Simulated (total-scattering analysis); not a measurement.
# S(Q) of amorphous Zn₅₀S₂₅Se₂₅

Amorphous Zn₅₀S₂₅Se₂₅ at 300 K, in a periodic box of 800 atoms; classical molecular dynamics, Stillinger-Weber II-VI potential (Zhou et al., Phys. Rev. B 88, 085309 (2013)). The density is 4.44 g/cm³. All curves are averages over 8.4 ps. How it was made: 800 atoms placed at random at 4.56 g/cm³, melted at 2600 K for 8 ps, cooled at 50 K/ps. So fast a quench leaves no time for crystals.

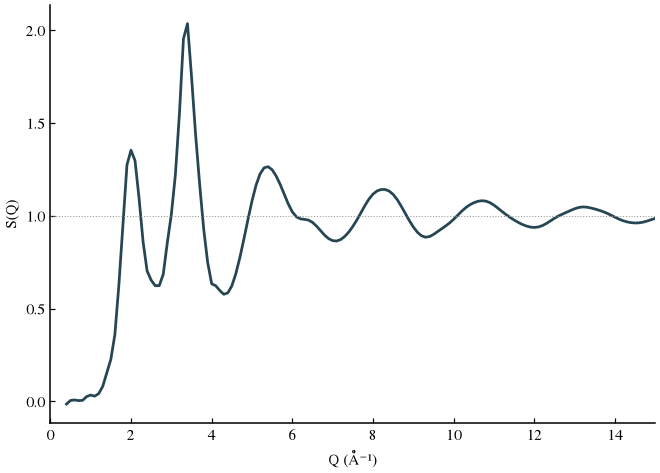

The highest peak, about 2.1, stands at 3.37 Å⁻¹. The neutron curve nearly falls on the X-ray one that is drawn, because the pairs have nearly the same weights for both. A smaller peak comes before it, at 2.0 Å⁻¹. Further peaks follow at 5.4 and 8.2 Å⁻¹, lower and lower as S(Q) settles to 1.

Values given without a source come from calculations.

Cost of the run (LAMMPS, dynamics of 91800 steps in all, Zn2SeS, 800 atoms): 2.1 min of wall time on 1 thread of Intel Xeon Platinum 8488C (Sapphire Rapids), shared host.
